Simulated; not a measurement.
# Phonon dispersion of Pd by PBEsol, PBE+D3(BJ) and RPBE

Palladium (Pd), cubic, space group Fm3̄m (No. 225). Each set was computed at the lattice constants that its functional gives at zero pressure. All runs share their settings: phonons by linear response on a 4 × 4 × 4 mesh of wavevectors (a plane-wave cutoff of 420 eV and 24 × 24 × 24 k-points).

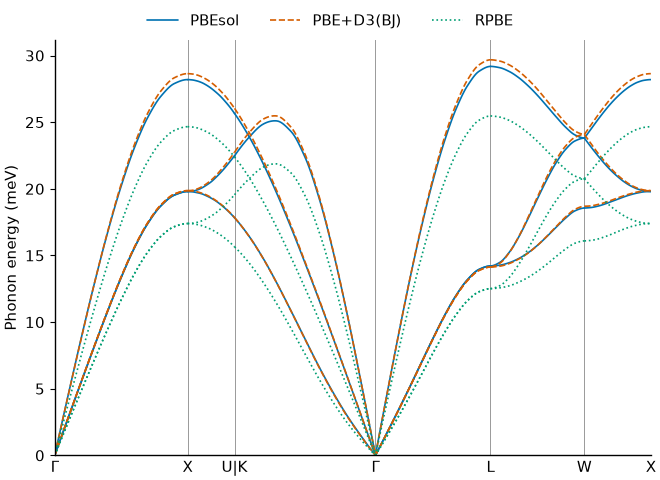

| functional | lattice constants | highest frequency on the path |
| --- | --- | --- |
| PBEsol | a = 3.875 Å | 29.2 meV |
| PBE+D3(BJ) | a = 3.890 Å | 29.7 meV |
| RPBE | a = 3.980 Å | 25.5 meV |

The highest frequency is 29.7 meV with PBE+D3(BJ) and 25.5 meV with RPBE, 16.6 % apart. At X the lowest branch lies at 19.8 meV (PBEsol), 19.9 meV (PBE+D3(BJ)) and 17.4 meV (RPBE).

Measured cost of the runs behind these results (DFPT phonons, Pd, 1 atom, k-mesh 24×24×24, cutoff 420 eV, q-mesh 4×4×4), on shared hosts:

| level | hardware | wall time |
| --- | --- | --- |
| PBEsol | 4 threads of Arm Neoverse V2 | 5.4 min |
| PBE+D3(BJ) | 4 threads of Intel Xeon 6975P-C (Granite Rapids) | 3.8 min |
| RPBE | 4 threads of Arm Neoverse V2 | 5.1 min |
